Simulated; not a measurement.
# Electron–phonon scattering in BaSi3Pt (I4mm)

How good a conductor is BaSi3Pt (I4mm) when only phonons scatter, and how much computing does the answer need?

Calculated with an electronic-structure code; DFT PBEsol, scalar-relativistic, plane waves, PAW; PAW set soft_1.

## (1) Starting point

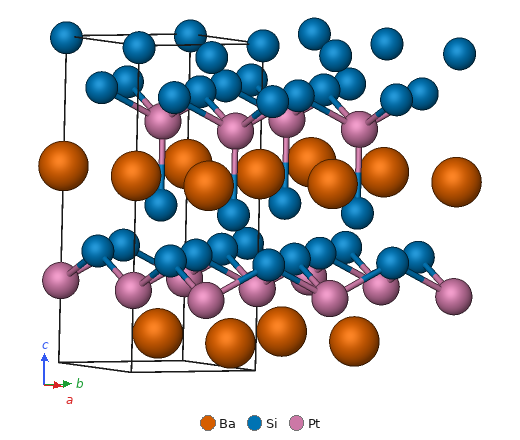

The starting structure, seen slightly off an axis (barium orange, silicon blue, platinum pink). 2×2×1 cells are drawn. This picture shows the conventional cell, with its axes. Some periodic images of atoms are drawn too.

## (2) Relaxation

The structure is brought to rest under this functional.

The input, input.yaml:

```yaml
crystal:
  lattice:
    - [-2.21778697, 2.21778697, 5.05541668]
    - [2.21778697, -2.21778697, 5.05541668]
    - [2.21778697, 2.21778697, -5.05541668]
  atoms:
    - { symbol: Ba, position: [0.60143502, 0.60143502, 0.0] }
    - { symbol: Si, position: [0.99399067, 0.99399067, 0.0] }
    - { symbol: Si, position: [0.3563081, 0.8563081, 0.5] }
    - { symbol: Si, position: [0.8563081, 0.3563081, 0.5] }
    - { symbol: Pt, position: [0.25075712, 0.25075712, 0.0] }
kpoints:
  mp_grid: { grid: [8, 8, 8] }
hamiltonian:
  xc: pbesol
  pseudopotentials: { kind: paw, paw: { folder: soft_1 }, xc_functional: pbe }
scf:
  occupations: { method: gaussian, width: 0.1 }
output:
  forces: true
  stress: true
  eigenvalues: true
relax:
  adjacent_minimum: "off"
  f_tol: 0.005
  max_steps: 80
  cell: { stress_tol: 0.05 }
```

Run with:

```
dft run input.yaml --threads 8 --pin off --max-ram 20480MiB --backend cpu --events-out ev --progress --plain --runs-dir out
```

Numbers of over 12 decimals in the logs are rounded to 6 here.

What it wrote:

```text
Engine: dft, aarch64-unknown-linux-gnu
Pseudopotentials: kind: paw
Pseudopotential: Ba, paw, valence charge 10, recommended cutoff 420 eV (normal), soft_1/Ba.paw
Pseudopotential: Si, paw, valence charge 4, recommended cutoff 420 eV (normal), soft_1/Si.paw
Pseudopotential: Pt, paw, valence charge 18, recommended cutoff 420 eV (normal), soft_1/Pt.paw
Functional definition: PBEsol
  exchange = pbesol_x
  correlation = pbesol_c
Crystal: 5 atoms, lattice volume = 99.462 Å³
Basis set: ecut = 420 eV, 1961 PW (Γ), exchange–correlation on 80×80×80 points (8 copies of the dense FFT grid, shifted against one another)
Bands: 25, of which v1, the nominal top of the filled ones, is band 20 counted from 1 (19 counted from 0)
Symmetry: 8 space group operations
Space group: I4mm (ITA 107), of the structure as read, at distance tolerance 4.6e-5 Å
k-points: 59 of 512 (time reversal used)
Non-local potential: Ba, projectors of the file, l = 0: 3, l = 1: 2, l = 2: 2, l = 3: 2
Non-local potential: Si, projectors of the file, l = 0: 2, l = 1: 2, l = 2: 1
Non-local potential: Pt, projectors of the file, l = 0: 3, l = 1: 2, l = 2: 2, l = 3: 1
PAW form: soft (Blöchl's): semilocal exchange-correlation on the pseudo side does not see the compensation charge
PAW frozen core: Ba, regenerated for the run's functional, and the local potential with it (the file was generated under x = pbe(κ = 0.804, μ = 0.219515), c = pbe(β = 0.066725))
PAW frozen core: Si, regenerated for the run's functional, and the local potential with it (the file was generated under x = pbe(κ = 0.804, μ = 0.219515), c = pbe(β = 0.066725))
PAW frozen core: Pt, regenerated for the run's functional, and the local potential with it (the file was generated under x = pbe(κ = 0.804, μ = 0.219515), c = pbe(β = 0.066725))
PAW one-centre angular grid: Ba, 194 points (default); XC on 64 Gauss nodes
PAW one-centre angular grid: Si, 110 points (default); XC on 64 Gauss nodes
PAW one-centre angular grid: Pt, 590 points (default); XC on 64 Gauss nodes
Initial density: superposition of atomic densities (chi_scale 0.1, normalization cell, long waves kept (reshape's long-wave potential 0.00 eV rms))
Initial wavefunctions: pseudopotential atomic-orbital guess
Functional: x = pbesol(κ = 0.804, μ = 0.123457), c = pbesol(β = 0.046)
SCF iter   1: F=—  HF=-20125.545032 eV  |F-HF|=—  |Δ(HF+E_count)|=         —  Δρ=1.78e-1  dr2=6.95e1  ethr=3.10e-3  ⟨swp⟩=9.0  Hψ=8670  notcnv=0
preconditioner: auto → Kerker (q_TF=auto, 2.344 Å⁻¹)  [metal: Δε(μ)=0.015 eV  Ē_g=8.222 eV  σ=0.100 eV  W_gap=0.09  n_scr=22 (ndim 8)  ℏωp=20.4 eV  f_vac=0.000  D(μ)=3.08/eV (n_scr^D=30)]
SCF iter   2: F=—  HF=-20118.027162 eV  |F-HF|=—  |Δ(HF+E_count)|=    7.52e0  Δρ=7.07e-2  dr2=1.21e1  ethr=3.10e-3  ⟨swp⟩=4.0  Hψ=4037  notcnv=0  defer=17
SCF iter   3: F=—  HF=-20116.293103 eV  |F-HF|=—  |Δ(HF+E_count)|=    1.73e0  Δρ=1.50e-2  dr2=7.18e-1  ethr=3.10e-3  ⟨swp⟩=4.2  Hψ=3719  notcnv=0  defer=33
SCF iter   4: F=—  HF=-20116.117872 eV  |F-HF|=—  |Δ(HF+E_count)|=   1.75e-1  Δρ=3.56e-3  dr2=9.26e-3  ethr=1.79e-3  ⟨swp⟩=3.7  Hψ=2877  notcnv=0  defer=32
SCF iter   5: F=—  HF=-20116.117601 eV  |F-HF|=—  |Δ(HF+E_count)|=   2.70e-4  Δρ=9.66e-4  dr2=1.81e-3  ethr=2.32e-5  ⟨swp⟩=2.1  Hψ=2699  notcnv=0  defer=32
SCF iter   6: F=—  HF=-20116.117159 eV  |F-HF|=—  |Δ(HF+E_count)|=   4.42e-4  Δρ=2.39e-4  dr2=1.04e-4  ethr=4.52e-6  ⟨swp⟩=2.8  Hψ=2347  notcnv=0  defer=32
SCF iter   7: F=—  HF=-20116.117138 eV  |F-HF|=—  |Δ(HF+E_count)|=   2.12e-5  Δρ=4.39e-5  dr2=4.01e-6  ethr=2.60e-7  ⟨swp⟩=2.0  Hψ=2259  notcnv=0  defer=32
SCF iter   8: F=—  HF=-20116.117135 eV  |F-HF|=—  |Δ(HF+E_count)|=   2.38e-6  Δρ=1.26e-5  dr2=4.54e-7  ethr=1.00e-8  ⟨swp⟩=2.1  Hψ=2283  notcnv=0  defer=32
SCF iter   9: F=-20116.117135 eV  HF=-20116.117135 eV  |F-HF|=2.07e-8  |Δ(HF+E_count)|=   8.94e-8  Δρ=2.82e-6  dr2=2.49e-8  ethr=2.50e-10  ⟨swp⟩=9.6  Hψ=7922  notcnv=0
SCF 1 converged in 9 iterations: F = -20116.117135 eV  dr2 = 2.49e-8
  greatest PAW one-centre occupation: 1.000 electrons in one spin orbital (limit 2), on the Pt atom at site 4 (counted from 0), in its partial waves of l = 0
relax step   1: F+E_penalty+E_count = -20116.11713525 eV  Δ(F+E_penalty+E_count) = +0.000e0 eV  max|allowed force component| = 1.410e-1 eV/Å  Δτ_max = 0.0000 Å  P = -3.382 GPa  Ω = 99.462 Å³  (9 SCF iters, dr2 threshold 1.00e-7 eV, accepted)
Crystal: 5 atoms, lattice volume = 94.836 Å³
Basis set: ecut = 420 eV, 1873 PW (Γ), exchange–correlation on 80×80×80 points (8 copies of the dense FFT grid, shifted against one another)
Initial density: handed on by an earlier stage of this run
Initial wavefunctions: those handed on with the density
iter 1 solved again at ethr=3.42e-4 eV; its pass at ethr=3.10e-3 eV (dr2=1.37e-1 eV) is discarded
SCF iter   1: F=—  HF=-20116.185378 eV  |F-HF|=—  |Δ(HF+E_count)|=         —  Δρ=8.03e-3  dr2=1.41e-1  ethr=3.42e-4  ⟨swp⟩=1.0  Hψ=8316  notcnv=0
preconditioner: auto → Kerker (q_TF=auto, 2.363 Å⁻¹)  [metal: Δε(μ)=0.013 eV  Ē_g=8.633 eV  σ=0.100 eV  W_gap=0.08  n_scr=14 (ndim 8)  ℏωp=20.9 eV  f_vac=0.000  D(μ)=1.60/eV (n_scr^D=10)]
SCF iter   2: F=—  HF=-20116.161276 eV  |F-HF|=—  |Δ(HF+E_count)|=   2.41e-2  Δρ=2.58e-3  dr2=9.39e-3  ethr=3.42e-4  ⟨swp⟩=2.0  Hψ=2001  notcnv=0
SCF iter   3: F=—  HF=-20116.159848 eV  |F-HF|=—  |Δ(HF+E_count)|=   1.43e-3  Δρ=1.38e-3  dr2=3.75e-3  ethr=2.35e-5  ⟨swp⟩=1.0  Hψ=1491  notcnv=0
SCF iter   4: F=—  HF=-20116.158827 eV  |F-HF|=—  |Δ(HF+E_count)|=   1.02e-3  Δρ=2.70e-4  dr2=1.29e-4  ethr=9.38e-6  ⟨swp⟩=2.4  Hψ=2248  notcnv=0
SCF iter   5: F=—  HF=-20116.158811 eV  |F-HF|=—  |Δ(HF+E_count)|=   1.56e-5  Δρ=9.36e-5  dr2=1.21e-5  ethr=3.22e-7  ⟨swp⟩=2.3  Hψ=2335  notcnv=0
SCF iter   6: F=—  HF=-20116.158809 eV  |F-HF|=—  |Δ(HF+E_count)|=   2.35e-6  Δρ=2.26e-5  dr2=5.93e-7  ethr=3.02e-8  ⟨swp⟩=2.3  Hψ=2515  notcnv=0
SCF iter   7: F=-20116.158809 eV  HF=-20116.158809 eV  |F-HF|=7.93e-10  |Δ(HF+E_count)|=   9.88e-8  Δρ=2.58e-6  dr2=8.14e-9  ethr=1.25e-9  ⟨swp⟩=6.2  Hψ=6343  notcnv=0
SCF 2 converged in 7 iterations: F = -20116.158809 eV  dr2 = 8.14e-9
relax step   2: F+E_penalty+E_count = -20116.15880860 eV  Δ(F+E_penalty+E_count) = -4.167e-2 eV  max|allowed force component| = 1.049e-1 eV/Å  Δτ_max = 0.0220 Å  P = +1.179 GPa  Ω = 94.836 Å³  energy of the carried Pulay correction = +7.384e-4 eV  (7 SCF iters, dr2 threshold 5.00e-7 eV, accepted)
Crystal: 5 atoms, lattice volume = 95.861 Å³
Basis set: ecut = 420 eV, 1897 PW (Γ), exchange–correlation on 80×80×80 points (8 copies of the dense FFT grid, shifted against one another)
iter 1 solved again at ethr=1.71e-5 eV; its pass at ethr=3.10e-3 eV (dr2=6.86e-3 eV) is discarded
SCF iter   1: F=—  HF=-20116.164032 eV  |F-HF|=—  |Δ(HF+E_count)|=         —  Δρ=1.88e-3  dr2=8.57e-3  ethr=1.71e-5  ⟨swp⟩=2.8  Hψ=7948  notcnv=0
preconditioner: auto → Kerker (q_TF=auto, 2.358 Å⁻¹)  [metal: Δε(μ)=0.041 eV  Ē_g=8.635 eV  σ=0.100 eV  W_gap=0.23  n_scr=14 (ndim 8)  ℏωp=20.8 eV  f_vac=0.000  D(μ)=1.42/eV (n_scr^D=10)]
SCF iter   2: F=—  HF=-20116.162607 eV  |F-HF|=—  |Δ(HF+E_count)|=   1.43e-3  Δρ=6.26e-4  dr2=7.48e-4  ethr=1.71e-5  ⟨swp⟩=2.0  Hψ=1892  notcnv=0
SCF iter   3: F=—  HF=-20116.162477 eV  |F-HF|=—  |Δ(HF+E_count)|=   1.29e-4  Δρ=3.18e-4  dr2=3.00e-4  ethr=1.87e-6  ⟨swp⟩=1.1  Hψ=1554  notcnv=0
SCF iter   4: F=—  HF=-20116.162403 eV  |F-HF|=—  |Δ(HF+E_count)|=   7.41e-5  Δρ=6.47e-5  dr2=8.84e-6  ethr=7.51e-7  ⟨swp⟩=2.3  Hψ=2175  notcnv=0
SCF iter   5: F=—  HF=-20116.162401 eV  |F-HF|=—  |Δ(HF+E_count)|=   1.95e-6  Δρ=2.57e-5  dr2=6.55e-7  ethr=2.21e-8  ⟨swp⟩=2.1  Hψ=2306  notcnv=0
SCF iter   6: F=-20116.162401 eV  HF=-20116.162401 eV  |F-HF|=1.22e-8  |Δ(HF+E_count)|=   9.95e-8  Δρ=3.83e-6  dr2=2.02e-8  ethr=1.25e-9  ⟨swp⟩=5.7  Hψ=6302  notcnv=0
SCF 3 converged in 6 iterations: F = -20116.162401 eV  dr2 = 2.02e-8
relax step   3: F+E_penalty+E_count = -20116.16240096 eV  Δ(F+E_penalty+E_count) = -3.592e-3 eV  max|allowed force component| = 4.691e-2 eV/Å  Δτ_max = 0.0064 Å  P = -0.007 GPa  Ω = 95.861 Å³  energy of the carried Pulay correction = +5.718e-4 eV  (6 SCF iters, dr2 threshold 5.00e-7 eV, accepted)
[...]
relax step   4: F+E_penalty+E_count = -20116.16258841 eV  Δ(F+E_penalty+E_count) = -1.874e-4 eV  max|allowed force component| = 1.410e-2 eV/Å  Δτ_max = 0.0049 Å  P = -0.018 GPa  Ω = 95.839 Å³  energy of the carried Pulay correction = +5.753e-4 eV  (5 SCF iters, dr2 threshold 1.38e-7 eV, accepted)
[...]
relax step   5: F+E_penalty+E_count = -20116.16260260 eV  Δ(F+E_penalty+E_count) = -1.419e-5 eV  max|allowed force component| = 7.903e-3 eV/Å  Δτ_max = 0.0021 Å  P = +0.004 GPa  Ω = 95.829 Å³  energy of the carried Pulay correction = +5.768e-4 eV  (6 SCF iters, dr2 threshold 1.24e-8 eV, accepted)
[...]
relax step   6: F+E_penalty+E_count = -20116.16261068 eV  Δ(F+E_penalty+E_count) = -8.086e-6 eV  max|allowed force component| = 8.952e-4 eV/Å  Δτ_max = 0.0007 Å  P = -0.001 GPa  Ω = 95.829 Å³  energy of the carried Pulay correction = +5.769e-4 eV  (5 SCF iters, dr2 threshold 3.90e-9 eV, accepted)
Initial wavefunctions: pseudopotential atomic-orbital guess (no wavefunctions were taken with the density)
iter 1 solved again at ethr=7.27e-7 eV; its pass at ethr=3.10e-3 eV (dr2=2.91e-4 eV) is discarded
SCF iter   1: F=—  HF=-20116.161957 eV  |F-HF|=—  |Δ(HF+E_count)|=         —  Δρ=4.62e-5  dr2=3.51e-7  ethr=7.27e-7  ⟨swp⟩=3.0  Hψ=11460  notcnv=0
eigensolver tolerance schedule: the retry pair's looser diagonalisation over-reported the residual by 828.23 of it (diagonalisation noise at 0.24 of the residual, at the tolerance the schedule requests for it); recorded, not acted on — ethr = c·dr2/N_el stays at c = 1.0e-1
SCF iter   2: F=—  HF=-20116.161965 eV  |F-HF|=—  |Δ(HF+E_count)|=   8.13e-6  Δρ=2.40e-5  dr2=8.82e-8  ethr=8.76e-10  ⟨swp⟩=2.2  Hψ=2661  notcnv=0
SCF iter   3: F=—  HF=-20116.161965 eV  |F-HF|=—  |Δ(HF+E_count)|=   6.34e-8  Δρ=3.99e-6  dr2=1.27e-8  ethr=2.21e-10  ⟨swp⟩=2.1  Hψ=2454  notcnv=0
SCF iter   4: F=—  HF=-20116.161965 eV  |F-HF|=—  |Δ(HF+E_count)|=  2.36e-10  Δρ=5.80e-7  dr2=3.39e-10  ethr=3.16e-11  ⟨swp⟩=2.7  Hψ=2586  notcnv=0
SCF iter   5: F=-20116.161965 eV  HF=-20116.161965 eV  |F-HF|=1.82e-11  |Δ(HF+E_count)|=  2.18e-11  Δρ=1.38e-7  dr2=3.22e-11  ethr=1.00e-12  ⟨swp⟩=5.6  Hψ=5902  notcnv=0
SCF 7 converged in 5 iterations: F = -20116.161965 eV  dr2 = 3.22e-11
relax step   7: F+E_penalty+E_count = -20116.16196528 eV  Δ(F+E_penalty+E_count) = +6.454e-4 eV  max|allowed force component| = 7.744e-4 eV/Å  Δτ_max = 0.0000 Å  P = +0.003 GPa  Ω = 95.829 Å³  stress off target by 4.95e-3 GPa  SCF on the basis re-selected at this cell (its energy is not comparable with the rows above)  (5 SCF iters)
basis re-selected at this cell: Δ(F+E_penalty+E_count) = +6.454e-4 eV, ΔP = +0.005 GPa vs the last step (what re-selecting the basis moved, of the pressure what is left beyond the Pulay correction that the steps carried, after the strain that the cell walked since its last selection, with what the two solves' SCF thresholds leave and, on support functions, any second-order correction that the steps lacked; it is no m [...]
SCF converged after 5 iterations
Free energy (F): -20116.161965 eV
Harris-Foulkes:  -20116.161965 eV  (|F-HF|=1.82e-11)
Internal energy: -20116.154859 eV  (E = F + TS)
E sigma→0 (E₀):  -20116.158412 eV
Entropy (-TS):   -0.007106 eV (-1.421 meV/atom)
Fermi energy:    12.059356 eV
--- Per-component energies (eV) ---
  E_band       = -269.742897
  E_kinetic    = 882.056647
  E_local      = -3006.335480  (includes V_loc(G=0)·N_el)
  E_nonlocal   = 367.942774
  E_hartree    = 1201.227637
  E_xc         = -599.412168
  E_vxc        = -547.985679  (∫ρ·V_xc dr)
  E_paw        = -15948.826070  (= ΣΔE_a)
  E_vpaw       = -367.877925  (= ΣTr[D̂ρ^β])
  E_aug_tail   = 0.001258  (compensation charges beyond the density's cutoff)
  E_ewald      = -3013.342608
  E_core_change = 0.533151  (= ΣΔE_core)
  E_smearing   = -0.007106  (= −TS)
  E_closure    = 0.000000  (closes the sum)
  Σ components = -20116.161965   (vs F -20116.161965, Δ=0.00e0)
--- Forces (eV/Å), atoms counted from 1 ---
  atom   1  Ba    -0.00000000     0.00000000     0.00039254
  atom   2  Si    -0.00000000    -0.00000000    -0.00029239
  atom   3  Si     0.00000000    -0.00000000     0.00033572
  atom   4  Si    -0.00000000    -0.00000000     0.00033572
  atom   5  Pt    -0.00000000     0.00000000    -0.00077516
  max |Σ_I F_I| component: 3.58e-6 eV/Å
--- Stress (GPa, compression-positive) ---
        0.004954       0.000000      -0.000000
        0.000000       0.004954       0.000000
       -0.000000       0.000000       0.000546
  P = ⅓ Tr σ = 0.0035 GPa (0.035 kbar)
--- Band table (eV; the first three rows and the last of 59) ---
  k-point 0: bands = [... 16 lower, 9.0456, 9.9501, 9.9501, 12.6254, 12.6254, 13.4439, 13.5291, 16.0250, ... 1 higher]
  k-point 1: bands = [... 16 lower, 9.1514, 10.3141, 10.5456, 11.3493, 11.9007, 13.6928, 14.5176, 15.5586, ... 1 higher]
  k-point 2: bands = [... 16 lower, 9.1748, 10.1258, 10.8459, 10.9704, 12.5322, 14.4191, 14.6827, 15.9645, ... 1 higher]
  k-point 58: bands = [... 16 lower, 9.5276, 9.7068, 11.6691, 13.4857, 13.4857, 14.1450, 14.4225, 15.0625, ... 1 higher]
--- Relaxed structure (6 steps of the walk, 6 accepted, 1 SCFs on fresh bases) ---
  F+E_penalty+E_count = -20116.16196528 eV   max|allowed force component| = 7.744e-4 eV/Å   (the final SCF, on the basis selected at the relaxed cell)
  cell:  # Å, volume = 95.8292 Å³
    - [-2.194718, 2.194718, 4.973707]
    - [2.194718, -2.194718, 4.973707]
    - [2.194718, 2.194718, -4.973707]
  atoms:
    - { symbol: Ba, position: [0.600611, 0.600611, 0] }
    - { symbol: Si, position: [0.995959, 0.995959, 0] }
    - { symbol: Si, position: [0.357011, 0.857011, 0.5] }
    - { symbol: Si, position: [0.857011, 0.357011, 0.5] }
    - { symbol: Pt, position: [0.248207, 0.248207, 0] }
```

The job ended after 15 s (8 threads of Arm Neoverse V2, shared host; peak memory 0.54 GiB).

The steps of the relaxation:

| step | energy less that of the first step (eV) | largest force component (eV/Å) | pressure (GPa) | volume (Å³) |
| --- | --- | --- | --- | --- |
| 1 | 0.0000 | 0.1410 | -3.38 | 99.46 |
| 2 | -0.0417 | 0.1049 | 1.18 | 94.84 |
| 3 | -0.0453 | 0.0469 | -0.01 | 95.86 |
| 4 | -0.0455 | 0.0141 | -0.02 | 95.84 |
| 5 | -0.0455 | 0.0079 | 0.00 | 95.83 |
| 6 | -0.0455 | 0.0009 | 0.00 | 95.83 |
| 7* | -0.0448 | 0.0008 | 0.00 | 95.83 |

Relaxation steps marked * repeat the geometry before them on a plane-wave basis chosen anew for their cell, so energy and pressure can jump there.

The run keeps the 8 symmetry operations that it works with, so distortions that break them were not tested.

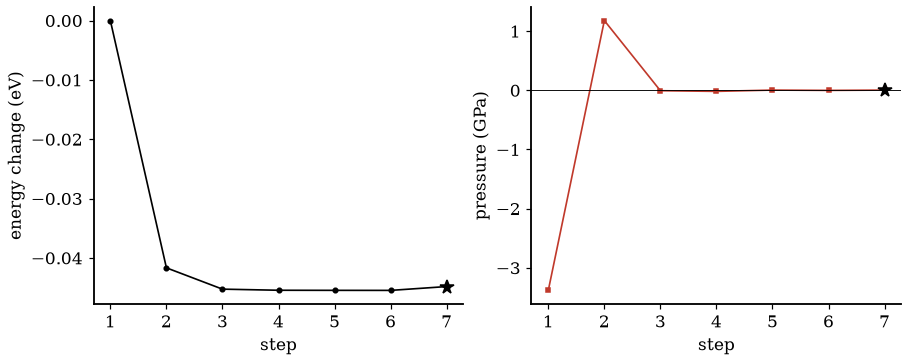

Energy and pressure along the relaxation. Stars mark steps on a basis chosen anew.

| conventional cell, symmetrised | before | after | change |
| --- | --- | --- | --- |
| a (Å) | 4.436 | 4.389 | -1.0 % |
| b (Å) | 4.436 | 4.389 | -1.0 % |
| c (Å) | 10.111 | 9.947 | -1.6 % |
| volume (Å³/atom) | 19.89 | 19.17 | -3.7 % |

The atoms that moved most (Å, as changes of fractional coordinates times the final cell):

| atom | dx | dy | dz | length |
| --- | --- | --- | --- | --- |
| Pt5 | 0.000 | 0.000 | -0.025 | 0.025 |
| Si2 | 0.000 | 0.000 | 0.020 | 0.020 |
| Ba1 | 0.000 | 0.000 | -0.008 | 0.008 |
| Si3 | 0.000 | 0.000 | 0.007 | 0.007 |
| Si4 | 0.000 | 0.000 | 0.007 | 0.007 |

The relaxed structure:

```xyz
5
Lattice="-2.1947 2.1947 4.9737 2.1947 -2.1947 4.9737 2.1947 2.1947 -4.9737" Properties=species:S:1:pos:R:3 pbc="T T T"
Ba    0.0000    0.0000    5.9745
Si    0.0000    0.0000    9.9072
Si    2.1947    0.0000    3.5513
Si    0.0000    2.1947    3.5513
Pt    0.0000    0.0000    2.4690
```

This step gave:

```yaml
pressure: 0.003485 GPa
volume_per_atom: 19.17 Å³/atom
metallic_on_mesh: yes
gap_on_the_k_mesh: 0 eV
```

The largest force is now 7.7e-4 eV/Å and the largest stress component 0.0050 GPa.

## (3) Tight relaxation

Residual forces and stress shift phonon frequencies, so the cell is relaxed again, with tight thresholds and the mesh and smearing of this input.

The input, input.yaml:

```yaml
crystal:
  lattice:
    - [-2.1947180203, 2.1947180203, 4.9737073213]
    - [2.1947180203, -2.1947180203, 4.9737073213]
    - [2.1947180203, 2.1947180203, -4.9737073213]
  atoms:
    - { symbol: Ba, position: [0.600611017, 0.600611017, 0.0] }
    - { symbol: Si, position: [0.9959594091, 0.9959594091, 0.0] }
    - { symbol: Si, position: [0.3570106108, 0.8570106108, 0.5] }
    - { symbol: Si, position: [0.8570106108, 0.3570106108, 0.5] }
    - { symbol: Pt, position: [0.2482073624, 0.2482073624, 0.0] }
kpoints:
  mp_grid: { grid: [10, 10, 10] }
hamiltonian:
  xc: pbesol
  pseudopotentials: { kind: paw, paw: { folder: soft_1 }, xc_functional: pbe }
scf:
  occupations: { method: methfessel_paxton, width: 0.2 }
output:
  forces: true
  stress: true
  eigenvalues: true
relax:
  adjacent_minimum: "off"
  f_tol: 0.001
  max_steps: 60
  cell: { stress_tol: 0.01 }
```

What it wrote:

```text
[the first part of the log is left out]
  E_core_change = 0.533151  (= ΣΔE_core)
  E_smearing   = -0.000353  (= −TS)
  E_closure    = 0.000000  (closes the sum)
  Σ components = -20116.156605   (vs F -20116.156605, Δ=0.00e0)
--- Forces (eV/Å), atoms counted from 1 ---
  atom   1  Ba     0.00000000     0.00000000    -0.00009472
  atom   2  Si     0.00000000    -0.00000000     0.00003530
  atom   3  Si     0.00000000     0.00000000     0.00005664
  atom   4  Si    -0.00000000     0.00000000     0.00005664
[...]
--- Relaxed structure (5 steps of the walk, 5 accepted, 1 SCFs on fresh bases) ---
[...]
cell:  # Å, volume = 95.8591 Å³
    - [-2.193777, 2.193777, 4.979531]
    - [2.193777, -2.193777, 4.979531]
    - [2.193777, 2.193777, -4.979531]
  atoms:
    - { symbol: Ba, position: [0.600520, 0.600520, 2.2110714162585237e-19] }
    - { symbol: Si, position: [0.995873, 0.995873, 3.94951641887319e-19] }
    - { symbol: Si, position: [0.357043, 0.857043, 0.5] }
    - { symbol: Si, position: [0.857043, 0.357043, 0.5] }
    - { symbol: Pt, position: [0.248320, 0.248320, 1.5751316312966807e-19] }
[key lines of the parts left out:]
P = ⅓ Tr σ = 0.0001 GPa (0.001 kbar)
```

Elapsed: 20 s, on 8 threads; peak memory 0.61 GiB.

Step by step:

| step | energy less that of the first step (eV) | largest force component (eV/Å) | pressure (GPa) | volume (Å³) |
| --- | --- | --- | --- | --- |
| 1 | 0.0000 | 0.0161 | 0.03 | 95.83 |
| 2 | -0.0001 | 0.0109 | -0.01 | 95.86 |
| 3 | -0.0001 | 0.0027 | 0.00 | 95.86 |
| 4 | -0.0001 | 0.0012 | 0.00 | 95.86 |
| 5 | -0.0001 | 0.0001 | 0.00 | 95.86 |
| 6 | -0.0001 | 0.0001 | 0.00 | 95.86 |

The log counts 1 steps on a newly chosen plane-wave basis, not all of them marked here; energy and pressure can jump at such steps.

| conventional cell, symmetrised | before | after | change |
| --- | --- | --- | --- |
| a (Å) | 4.389 | 4.388 | -0.0 % |
| b (Å) | 4.389 | 4.388 | -0.0 % |
| c (Å) | 9.947 | 9.959 | +0.1 % |
| volume (Å³/atom) | 19.17 | 19.17 | +0.0 % |

The relaxed structure:

```xyz
5
Lattice="-2.1938 2.1938 4.9795 2.1938 -2.1938 4.9795 2.1938 2.1938 -4.9795" Properties=species:S:1:pos:R:3 pbc="T T T"
Ba    0.0000    0.0000    5.9806
Si    0.0000    0.0000    9.9180
Si    2.1938    0.0000    3.5558
Si    0.0000    2.1938    3.5558
Pt    0.0000    0.0000    2.4730
```

This step gave:

```
pressure : 1.47e-4 GPa
```

The largest force is now 9.5e-5 eV/Å and the largest stress component 2.4e-4 GPa, small enough for phonons.

(Continued in part 2 of 3.)

[Logs are printed without paths, hosts, clocks, repeated set-up lines and the standing remarks that a program may print on its own settings, such as how far it seeks lower states.]

[Hosts, paths, dates, database ids (printed as entryN), source tags and the programs' standing remarks are cut or masked in the printed files.]
